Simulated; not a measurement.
# Run report: Ta$_{2}$O$_{5}$, geometry relaxation (part 1 of 2)

The run: geometry relaxation of Ta$_{2}$O$_{5}$ (14 atoms in the cell). Method and program: DFT PBEsol, scalar-relativistic, plane waves, PAW, no spin polarisation.

The structure derives from an entry of the Crystallography Open Database. Figures and captions count atoms from 1; the log counts them from 0 in places.

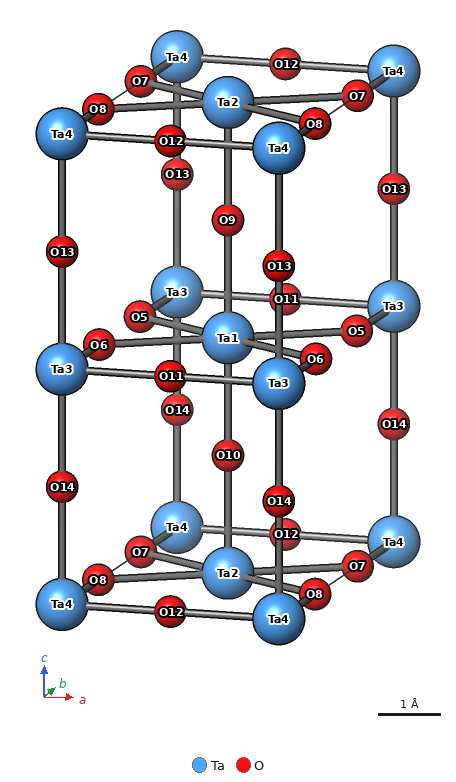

Fig. 1: The structure as given in the input (ball-and-stick view of the cell of the calculation, seen slightly off an axis; atoms are numbered from 1 in the order of the input). An atom can appear more than once, as a periodic image.

### Input
```yaml
crystal:
  lattice:
    - [3.677, 0.0, 0.0]
    - [0.0, 6.217, 0.0]
    - [0.0, 0.0, 7.794]
  atoms:
    - { symbol: Ta, position: [0.5, 0.5, 0.5] }
    - { symbol: Ta, position: [0.5, 0.5, 0.0] }
    - { symbol: Ta, position: [0.0, 0.0, 0.5] }
    - { symbol: Ta, position: [0.0, 0.0, 0.0] }
    - { symbol: O, position: [0.998, 0.681, 0.5] }
    - { symbol: O, position: [0.002, 0.319, 0.5] }
    - { symbol: O, position: [0.002, 0.681, 0.0] }
    - { symbol: O, position: [0.998, 0.319, 0.0] }
    - { symbol: O, position: [0.5, 0.5, 0.75] }
    - { symbol: O, position: [0.5, 0.5, 0.25] }
    - { symbol: O, position: [0.5, 0.0, 0.5] }
    - { symbol: O, position: [0.5, 0.0, 0.0] }
    - { symbol: O, position: [0.0, 0.0, 0.75] }
    - { symbol: O, position: [0.0, 0.0, 0.25] }
basis:
  ecutwfc: 420
kpoints:
  mp_grid: { grid: [6, 4, 4] }
hamiltonian:
  xc: pbesol
scf:
  occupations: { method: gaussian, width: 0.1 }
output:
  forces: true
  stress: true
  eigenvalues: true
relax:
  adjacent_minimum: "off"
  f_tol: 0.05
  max_steps: 80
  cell: { stress_tol: 0.5 }
```

Command:
```bash
dft run input.yaml --threads 4 --pin off --max-ram 12288MiB --backend cpu --events-out ev --progress --plain --runs-dir out
```

### Log
```
Engine: dft, x86_64-unknown-linux-gnu
Pseudopotentials: kind: paw
Pseudopotential: Ta, paw, valence charge 13, recommended cutoff 420 eV (normal), Ta.paw
Pseudopotential: O, paw, valence charge 6, recommended cutoff 420 eV (normal), O.paw
Functional definition: PBEsol
  exchange = pbesol_x
  correlation = pbesol_c
Crystal: 14 atoms, lattice volume = 178.170 Å³
Basis set: ecut = 420 eV, 3487 PW (Γ), exchange–correlation on 50×90×108 points (8 copies of the dense FFT grid, shifted against one another)
Bands: 70, of which v1, the nominal top of the filled ones, is band 56 counted from 1 (55 counted from 0)
Symmetry: 8 space group operations
Space group: Pccm (ITA 49), of the structure as read, at distance tolerance 5.6e-5 Å
k-points: 36 of 96
Non-local potential: Ta, projectors of the file, l = 0: 3, l = 1: 2, l = 2: 2, l = 3: 1
Non-local potential: O, projectors of the file, l = 0: 2, l = 1: 2, l = 2: 1
PAW form: soft (Blöchl's): semilocal exchange-correlation on the pseudo side does not see the compensation charge
PAW frozen core: Ta, regenerated for the run's functional, and the local potential with it (the file was generated under x = pbe(κ = 0.804, μ = 0.2195149727645171), c = pbe(β = 0.06672455060314922))
PAW frozen core: O, regenerated for the run's functional, and the local potential with it (the file was generated under x = pbe(κ = 0.804, μ = 0.2195149727645171), c = pbe(β = 0.06672455060314922))
PAW one-centre angular grid: Ta, 590 points (default); XC on 64 Gauss nodes
PAW one-centre angular grid: O, 110 points (default); XC on 64 Gauss nodes
Initial density: superposition of atomic densities (neutral atoms: chi_scale 0, normalization atom), corrected by the library's trained network
Initial wavefunctions: pseudopotential atomic-orbital guess
Functional: x = pbesol(κ = 0.804, μ = 0.12345679012345678), c = pbesol(β = 0.046)
SCF iter   1: F=—  HF=-44844.429201 eV  |F-HF|=—  |Δ(HF+E_count)|=         —  Δρ=1.55e-2  dr2=3.28e-1  ethr=1.77e-3  ⟨swp⟩=5.8  Hψ=9756  notcnv=0  defer=39
preconditioner: auto → Resta (q_TF=auto, 2.525 Å⁻¹)  ε∞=6.4  [insulator: Δε(μ)=0.216 eV  Ē_g=10.688 eV  σ=0.100 eV  W_gap=0.87  n_scr=44 (ndim 8)  ℏωp=24.9 eV  f_vac=0.093  D(μ)=0.22/eV (n_scr^D=0)  ε∞_Penn≈6.4]
SCF iter   2: F=—  HF=-44844.359959 eV  |F-HF|=—  |Δ(HF+E_count)|=   6.92e-2  Δρ=4.88e-3  dr2=5.07e-2  ethr=2.93e-4  ⟨swp⟩=2.0  Hψ=4399  notcnv=0  defer=249
SCF iter   3: F=—  HF=-44844.352448 eV  |F-HF|=—  |Δ(HF+E_count)|=   7.51e-3  Δρ=2.56e-3  dr2=1.29e-2  ethr=4.53e-5  ⟨swp⟩=2.0  Hψ=3241  notcnv=0  defer=249
SCF iter   4: F=—  HF=-44844.350856 eV  |F-HF|=—  |Δ(HF+E_count)|=   1.59e-3  Δρ=1.15e-3  dr2=2.15e-3  ethr=1.15e-5  ⟨swp⟩=2.1  Hψ=3335  notcnv=0  defer=249
SCF iter   5: F=—  HF=-44844.350596 eV  |F-HF|=—  |Δ(HF+E_count)|=   2.60e-4  Δρ=3.38e-4  dr2=2.32e-4  ethr=1.92e-6  ⟨swp⟩=2.0  Hψ=3689  notcnv=0  defer=249
SCF iter   6: F=—  HF=-44844.350654 eV  |F-HF|=—  |Δ(HF+E_count)|=   5.73e-5  Δρ=1.19e-4  dr2=3.31e-5  ethr=2.07e-7  ⟨swp⟩=2.0  Hψ=3483  notcnv=0  defer=249
SCF iter   7: F=—  HF=-44844.350774 eV  |F-HF|=—  |Δ(HF+E_count)|=   1.21e-4  Δρ=1.01e-4  dr2=1.62e-5  ethr=2.95e-8  ⟨swp⟩=2.0  Hψ=3994  notcnv=0  defer=254
SCF iter   8: F=—  HF=-44844.350774 eV  |F-HF|=—  |Δ(HF+E_count)|=   2.69e-7  Δρ=1.83e-5  dr2=7.08e-7  ethr=1.45e-8  ⟨swp⟩=2.0  Hψ=3557  notcnv=0  defer=254
SCF iter   9: F=—  HF=-44844.350775 eV  |F-HF|=—  |Δ(HF+E_count)|=   5.64e-7  Δρ=7.50e-6  dr2=1.04e-7  ethr=6.32e-10  ⟨swp⟩=2.0  Hψ=3427  notcnv=0  defer=254
SCF iter  10: F=-44844.350775 eV  HF=-44844.350775 eV  |F-HF|=6.72e-8  |Δ(HF+E_count)|=   6.28e-8  Δρ=7.28e-6  dr2=8.19e-8  ethr=8.93e-11  ⟨swp⟩=10.5  Hψ=10023  notcnv=0
SCF 1 converged in 10 iterations: F = -44844.350775 eV  dr2 = 8.19e-8
  greatest PAW one-centre occupation: 1.000 electrons in one spin orbital (limit 2), on the Ta atom at site 3 (counted from 0), in its partial waves of l = 0
relax step   1: F+E_penalty+E_count = -44844.35077490 eV  Δ(F+E_penalty+E_count) = +0.000e0 eV  max|allowed force component| = 8.299e-1 eV/Å  Δτ_max = 0.0000 Å  P = +2.629 GPa  Ω = 178.170 Å³  (10 SCF iters, dr2 threshold 1.00e-7 eV, accepted)
Crystal: 14 atoms, lattice volume = 181.801 Å³
Basis set: ecut = 420 eV, 3549 PW (Γ), exchange–correlation on 50×90×108 points (8 copies of the dense FFT grid, shifted against one another)
Initial density: handed on by an earlier stage of this run
Initial wavefunctions: those handed on with the density
iter 1 solved again at ethr=6.93e-5 eV; its pass at ethr=3.10e-3 eV (dr2=7.76e-2 eV) is discarded
SCF iter   1: F=—  HF=-44844.592433 eV  |F-HF|=—  |Δ(HF+E_count)|=         —  Δρ=7.09e-3  dr2=7.91e-2  ethr=6.93e-5  ⟨swp⟩=1.4  Hψ=12047  notcnv=0
preconditioner: auto → Resta (q_TF=auto, 2.517 Å⁻¹)  ε∞=6.3  [insulator: Δε(μ)=0.185 eV  Ē_g=10.684 eV  σ=0.100 eV  W_gap=0.80  n_scr=44 (ndim 8)  ℏωp=24.6 eV  f_vac=0.096  D(μ)=0.31/eV (n_scr^D=0)  ε∞_Penn≈6.3]
SCF iter   2: F=—  HF=-44844.577370 eV  |F-HF|=—  |Δ(HF+E_count)|=   1.51e-2  Δρ=2.92e-3  dr2=1.27e-2  ethr=6.93e-5  ⟨swp⟩=2.0  Hψ=4037  notcnv=0
SCF iter   3: F=—  HF=-44844.575139 eV  |F-HF|=—  |Δ(HF+E_count)|=   2.23e-3  Δρ=1.43e-3  dr2=3.41e-3  ethr=1.14e-5  ⟨swp⟩=2.0  Hψ=3454  notcnv=0
SCF iter   4: F=—  HF=-44844.574680 eV  |F-HF|=—  |Δ(HF+E_count)|=   4.59e-4  Δρ=4.57e-4  dr2=4.96e-4  ethr=3.04e-6  ⟨swp⟩=2.4  Hψ=3479  notcnv=0
SCF iter   5: F=—  HF=-44844.574706 eV  |F-HF|=—  |Δ(HF+E_count)|=   2.56e-5  Δρ=2.55e-4  dr2=1.16e-4  ethr=4.43e-7  ⟨swp⟩=2.1  Hψ=3831  notcnv=0
SCF iter   6: F=—  HF=-44844.574692 eV  |F-HF|=—  |Δ(HF+E_count)|=   1.43e-5  Δρ=4.64e-5  dr2=6.31e-6  ethr=1.03e-7  ⟨swp⟩=2.0  Hψ=3648  notcnv=0
SCF iter   7: F=-44844.574695 eV  HF=-44844.574694 eV  |F-HF|=1.74e-7  |Δ(HF+E_count)|=   2.74e-6  Δρ=1.72e-5  dr2=9.01e-7  ethr=1.25e-9  ⟨swp⟩=8.7  Hψ=10632  notcnv=0
SCF 2 converged in 7 iterations: F = -44844.574695 eV  dr2 = 9.01e-7
relax step   2: F+E_penalty+E_count = -44844.57469455 eV  Δ(F+E_penalty+E_count) = -2.239e-1 eV  max|allowed force component| = 4.474e-1 eV/Å  Δτ_max = 0.0010 Å  P = -0.223 GPa  Ω = 181.801 Å³  energy of the carried Pulay correction = -1.594e-2 eV  (7 SCF iters, dr2 threshold 1.40e-6 eV, accepted)
Crystal: 14 atoms, lattice volume = 181.728 Å³
Basis set: ecut = 420 eV, 3541 PW (Γ), exchange–correlation on 50×90×108 points (8 copies of the dense FFT grid, shifted against one another)
iter 1 solved again at ethr=3.26e-6 eV; its pass at ethr=3.10e-3 eV (dr2=3.65e-3 eV) is discarded
SCF iter   1: F=—  HF=-44844.591134 eV  |F-HF|=—  |Δ(HF+E_count)|=         —  Δρ=1.21e-3  dr2=4.21e-3  ethr=3.26e-6  ⟨swp⟩=2.2  Hψ=11067  notcnv=0
preconditioner: auto → Resta (q_TF=auto, 2.517 Å⁻¹)  ε∞=6.3  [insulator: Δε(μ)=0.281 eV  Ē_g=10.709 eV  σ=0.100 eV  W_gap=0.95  n_scr=44 (ndim 8)  ℏωp=24.6 eV  f_vac=0.095  D(μ)=0.10/eV (n_scr^D=0)  ε∞_Penn≈6.3]
SCF iter   2: F=—  HF=-44844.590288 eV  |F-HF|=—  |Δ(HF+E_count)|=   8.46e-4  Δρ=5.76e-4  dr2=1.01e-3  ethr=3.26e-6  ⟨swp⟩=2.0  Hψ=3419  notcnv=0
SCF iter   3: F=—  HF=-44844.590114 eV  |F-HF|=—  |Δ(HF+E_count)|=   1.74e-4  Δρ=3.66e-4  dr2=2.69e-4  ethr=9.06e-7  ⟨swp⟩=2.0  Hψ=3564  notcnv=0
SCF iter   4: F=—  HF=-44844.590053 eV  |F-HF|=—  |Δ(HF+E_count)|=   6.12e-5  Δρ=7.94e-5  dr2=2.03e-5  ethr=2.40e-7  ⟨swp⟩=2.0  Hψ=3789  notcnv=0
SCF iter   5: F=—  HF=-44844.590049 eV  |F-HF|=—  |Δ(HF+E_count)|=   3.93e-6  Δρ=4.85e-5  dr2=5.11e-6  ethr=1.81e-8  ⟨swp⟩=2.1  Hψ=3898  notcnv=0
SCF iter   6: F=-44844.590048 eV  HF=-44844.590048 eV  |F-HF|=6.97e-8  |Δ(HF+E_count)|=   5.29e-7  Δρ=2.20e-5  dr2=8.77e-7  ethr=1.25e-9  ⟨swp⟩=8.1  Hψ=10772  notcnv=0
SCF 3 converged in 6 iterations: F = -44844.590048 eV  dr2 = 8.77e-7
relax step   3: F+E_penalty+E_count = -44844.59004801 eV  Δ(F+E_penalty+E_count) = -1.535e-2 eV  max|allowed force component| = 3.731e-2 eV/Å  Δτ_max = 0.0125 Å  P = +0.072 GPa  Ω = 181.728 Å³  energy of the carried Pulay correction = -1.563e-2 eV  (6 SCF iters, dr2 threshold 1.40e-6 eV, accepted)
Crystal: 14 atoms, lattice volume = 181.913 Å³
Basis set: ecut = 420 eV, 3553 PW (Γ), exchange–correlation on 50×90×108 points (8 copies of the dense FFT grid, shifted against one another)
iter 1 solved again at ethr=3.62e-7 eV; its pass at ethr=3.10e-3 eV (dr2=4.05e-4 eV) is discarded
SCF iter   1: F=—  HF=-44844.590606 eV  |F-HF|=—  |Δ(HF+E_count)|=         —  Δρ=5.87e-4  dr2=4.53e-4  ethr=3.62e-7  ⟨swp⟩=2.9  Hψ=11483  notcnv=0
preconditioner: auto → Resta (q_TF=auto, 2.516 Å⁻¹)  ε∞=6.3  [insulator: Δε(μ)=0.319 eV  Ē_g=10.714 eV  σ=0.100 eV  W_gap=0.97  n_scr=44 (ndim 8)  ℏωp=24.6 eV  f_vac=0.095  D(μ)=0.05/eV (n_scr^D=0)  ε∞_Penn≈6.3]
SCF iter   2: F=—  HF=-44844.590544 eV  |F-HF|=—  |Δ(HF+E_count)|=   6.26e-5  Δρ=2.35e-4  dr2=5.78e-5  ethr=3.62e-7  ⟨swp⟩=2.0  Hψ=3821  notcnv=0
SCF iter   3: F=—  HF=-44844.590535 eV  |F-HF|=—  |Δ(HF+E_count)|=   8.81e-6  Δρ=1.16e-4  dr2=1.79e-5  ethr=5.16e-8  ⟨swp⟩=2.0  Hψ=3375  notcnv=0
SCF iter   4: F=—  HF=-44844.590533 eV  |F-HF|=—  |Δ(HF+E_count)|=   1.92e-6  Δρ=3.08e-5  dr2=1.50e-6  ethr=1.60e-8  ⟨swp⟩=2.1  Hψ=3795  notcnv=0
SCF iter   5: F=-44844.590533 eV  HF=-44844.590533 eV  |F-HF|=1.19e-7  |Δ(HF+E_count)|=   3.56e-8  Δρ=1.39e-5  dr2=4.83e-7  ethr=9.15e-10  ⟨swp⟩=6.9  Hψ=9771  notcnv=0
SCF 4 converged in 5 iterations: F = -44844.590533 eV  dr2 = 4.83e-7
relax step   4: F+E_penalty+E_count = -44844.59053289 eV  Δ(F+E_penalty+E_count) = -4.849e-4 eV  max|allowed force component| = 1.301e-2 eV/Å  Δτ_max = 0.0019 Å  P = +0.036 GPa  Ω = 181.913 Å³  energy of the carried Pulay correction = -1.643e-2 eV  (5 SCF iters, dr2 threshold 1.03e-6 eV, accepted)
Initial wavefunctions: pseudopotential atomic-orbital guess (no wavefunctions were taken with the density)
iter 1 solved again at ethr=5.15e-8 eV; its pass at ethr=3.10e-3 eV (dr2=5.77e-5 eV) is discarded
SCF iter   1: F=—  HF=-44844.614767 eV  |F-HF|=—  |Δ(HF+E_count)|=         —  Δρ=3.98e-4  dr2=3.26e-5  ethr=5.15e-8  ⟨swp⟩=3.1  Hψ=16472  notcnv=0
SCF iter   2: F=—  HF=-44844.615224 eV  |F-HF|=—  |Δ(HF+E_count)|=   4.57e-4  Δρ=1.99e-4  dr2=9.75e-6  ethr=2.91e-8  ⟨swp⟩=2.0  Hψ=4176  notcnv=0
SCF iter   3: F=—  HF=-44844.615357 eV  |F-HF|=—  |Δ(HF+E_count)|=   1.33e-4  Δρ=6.85e-5  dr2=1.95e-6  ethr=8.71e-9  ⟨swp⟩=2.0  Hψ=3752  notcnv=0
SCF iter   4: F=—  HF=-44844.615369 eV  |F-HF|=—  |Δ(HF+E_count)|=   1.29e-5  Δρ=6.74e-6  dr2=6.10e-8  ethr=1.74e-9  ⟨swp⟩=2.0  Hψ=3940  notcnv=0
SCF iter   5: F=—  HF=-44844.615369 eV  |F-HF|=—  |Δ(HF+E_count)|=   2.31e-8  Δρ=3.23e-6  dr2=2.43e-8  ethr=1.25e-11  ⟨swp⟩=5.9  Hψ=8881  notcnv=0
SCF iter   6: F=-44844.615369 eV  HF=-44844.615369 eV  |F-HF|=1.12e-9  |Δ(HF+E_count)|=   2.28e-9  Δρ=1.28e-6  dr2=3.49e-9  ethr=1.25e-11  ⟨swp⟩=4.1  Hψ=8117  notcnv=0
SCF 5 converged in 6 iterations: F = -44844.615369 eV  dr2 = 3.49e-9
relax step   5: F+E_penalty+E_count = -44844.61536938 eV  Δ(F+E_penalty+E_count) = -2.484e-2 eV  max|allowed force component| = 1.302e-2 eV/Å  Δτ_max = 0.0000 Å  P = +0.258 GPa  Ω = 181.913 Å³  stress off target by 5.30e-1 GPa  SCF on the basis re-selected at this cell (its energy is not comparable with the rows above)  (6 SCF iters)
basis re-selected at this cell: Δ(F+E_penalty+E_count) = -2.484e-2 eV, ΔP = +0.222 GPa vs the last step (what re-selecting the basis moved, of the pressure what is left beyond the Pulay correction that the steps carried, after the strain that the cell walked since its last selection, with what the two solves' SCF thresholds leave and, on support functions, any second-order correction that the steps lacked; it is no measure of the basis error at this ecutwfc). This SCF's stress stands 5.30e-1 GPa from its target on what of the cell is left free (relax.cell.stress_tol is 5.00e-1 GPa) and its largest allowed force component is 1.30e-2 eV/Å (relax.f_tol is 5.00e-2 eV/Å): not within both, so this SCF does not close the relaxation
Crystal: 14 atoms, lattice volume = 182.205 Å³
Basis set: ecut = 420 eV, 3561 PW (Γ), exchange–correlation on 50×90×108 points (8 copies of the dense FFT grid, shifted against one another)
iter 1 solved again at ethr=2.08e-7 eV; its pass at ethr=3.10e-3 eV (dr2=2.33e-4 eV) is discarded
SCF iter   1: F=—  HF=-44844.614682 eV  |F-HF|=—  |Δ(HF+E_count)|=         —  Δρ=3.50e-4  dr2=2.16e-4  ethr=2.08e-7  ⟨swp⟩=2.1  Hψ=10623  notcnv=0
preconditioner: auto → Resta (q_TF=auto, 2.516 Å⁻¹)  ε∞=6.3  [insulator: Δε(μ)=0.315 eV  Ē_g=10.706 eV  σ=0.100 eV  W_gap=0.97  n_scr=44 (ndim 8)  ℏωp=24.6 eV  f_vac=0.095  D(μ)=0.06/eV (n_scr^D=0)  ε∞_Penn≈6.3]
SCF iter   2: F=—  HF=-44844.614664 eV  |F-HF|=—  |Δ(HF+E_count)|=   1.74e-5  Δρ=1.54e-4  dr2=4.52e-5  ethr=1.93e-7  ⟨swp⟩=2.0  Hψ=3836  notcnv=0
SCF iter   3: F=—  HF=-44844.614656 eV  |F-HF|=—  |Δ(HF+E_count)|=   8.47e-6  Δρ=7.80e-5  dr2=1.41e-5  ethr=4.04e-8  ⟨swp⟩=2.0  Hψ=3378  notcnv=0
SCF iter   4: F=—  HF=-44844.614653 eV  |F-HF|=—  |Δ(HF+E_count)|=   2.57e-6  Δρ=1.71e-5  dr2=7.10e-7  ethr=1.26e-8  ⟨swp⟩=2.1  Hψ=3772  notcnv=0
SCF iter   5: F=-44844.614653 eV  HF=-44844.614654 eV  |F-HF|=1.78e-7  |Δ(HF+E_count)|=   2.66e-7  Δρ=1.31e-5  dr2=2.84e-7  ethr=6.26e-10  ⟨swp⟩=6.6  Hψ=9613  notcnv=0
SCF 6 converged in 5 iterations: F = -44844.614653 eV  dr2 = 2.84e-7
relax step   6: F+E_penalty+E_count = -44844.61465346 eV  Δ(F+E_penalty+E_count) = +7.159e-4 eV  max|allowed force component| = 9.666e-3 eV/Å  Δτ_max = 0.0011 Å  P = +0.011 GPa  Ω = 182.205 Å³  energy of the carried Pulay correction = -1.276e-3 eV  (5 SCF iters, dr2 threshold 7.02e-7 eV, accepted)
iter 1 solved again at ethr=2.61e-8 eV; its pass at ethr=3.10e-3 eV (dr2=2.93e-5 eV) is discarded
SCF iter   1: F=—  HF=-44844.616046 eV  |F-HF|=—  |Δ(HF+E_count)|=         —  Δρ=3.59e-5  dr2=7.29e-7  ethr=2.61e-8  ⟨swp⟩=4.0  Hψ=17451  notcnv=0
preconditioner: auto → Resta (q_TF=auto, 2.516 Å⁻¹)  ε∞=6.3  [insulator: Δε(μ)=0.320 eV  Ē_g=10.706 eV  σ=0.100 eV  W_gap=0.97  n_scr=44 (ndim 8)  ℏωp=24.6 eV  f_vac=0.095  D(μ)=0.05/eV (n_scr^D=0)  ε∞_Penn≈6.3]
SCF iter   2: F=—  HF=-44844.616076 eV  |F-HF|=—  |Δ(HF+E_count)|=   2.97e-5  Δρ=1.85e-5  dr2=2.43e-7  ethr=6.51e-10  ⟨swp⟩=3.0  Hψ=5242  notcnv=0
SCF iter   3: F=—  HF=-44844.616077 eV  |F-HF|=—  |Δ(HF+E_count)|=   1.37e-6  Δρ=1.11e-5  dr2=4.46e-8  ethr=2.17e-10  ⟨swp⟩=2.0  Hψ=3574  notcnv=0
SCF iter   4: F=-44844.616079 eV  HF=-44844.616079 eV  |F-HF|=1.11e-9  |Δ(HF+E_count)|=   1.45e-6  Δρ=2.64e-6  dr2=9.14e-9  ethr=1.25e-11  ⟨swp⟩=6.4  Hψ=8982  notcnv=0
SCF 7 converged in 4 iterations: F = -44844.616079 eV  dr2 = 9.14e-9
relax step   7: F+E_penalty+E_count = -44844.61607864 eV  Δ(F+E_penalty+E_count) = -1.425e-3 eV  max|allowed force component| = 9.676e-3 eV/Å  Δτ_max = 0.0000 Å  P = +0.016 GPa  Ω = 182.205 Å³  stress off target by 5.61e-2 GPa  SCF on the basis re-selected at this cell (its energy is not comparable with the rows above)  (4 SCF iters)
```

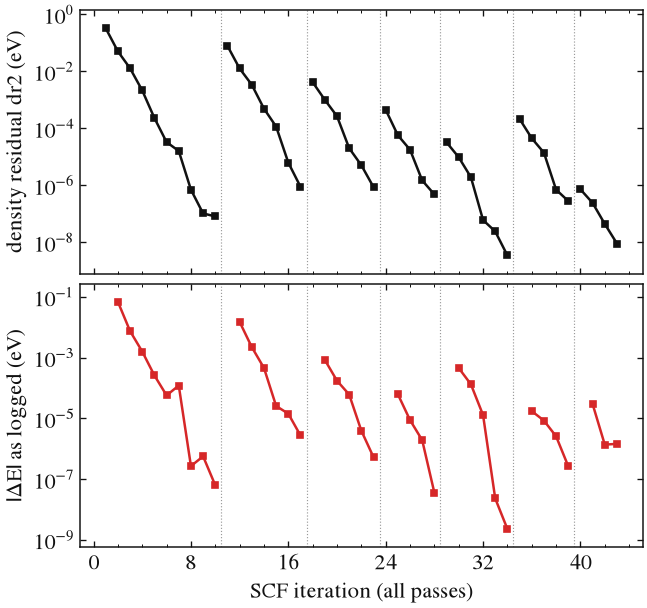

Fig. 2: Convergence of the self-consistent field: density residual dr2 and size of the energy change against the SCF iteration. The dotted lines part the SCF passes of the relaxation: geometry steps, rejected trials and re-solves on a re-selected basis. The 7 passes take 4 to 10 iterations each, 43 in all.

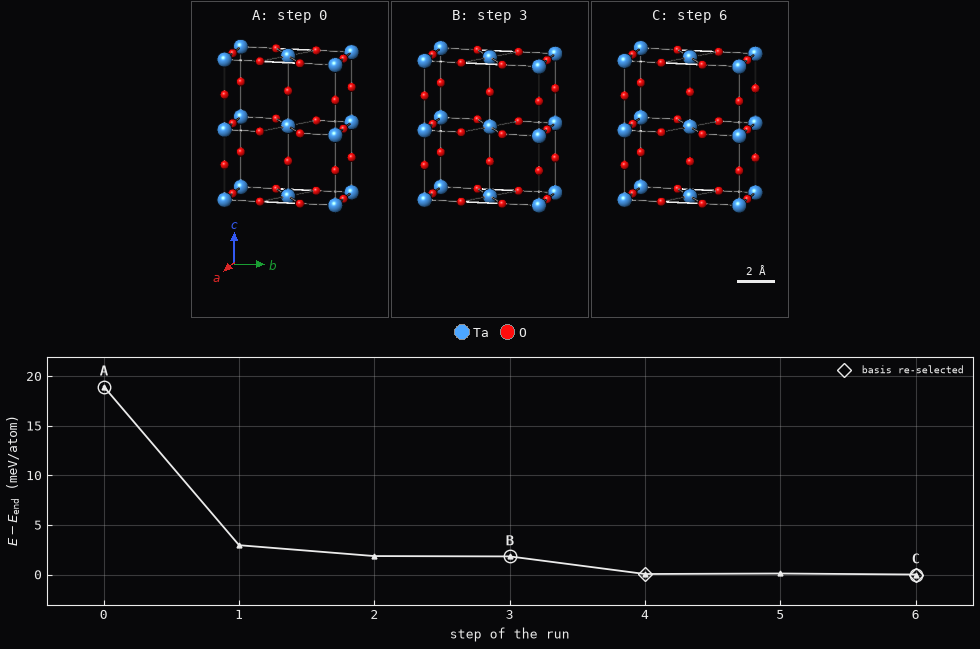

Fig. 3: Frames of the relaxation (ball-and-stick view of the cell of the calculation, seen slightly off an axis) above the curves, on which the letters mark them (the first geometry is step 0 here and step 1 in the log).
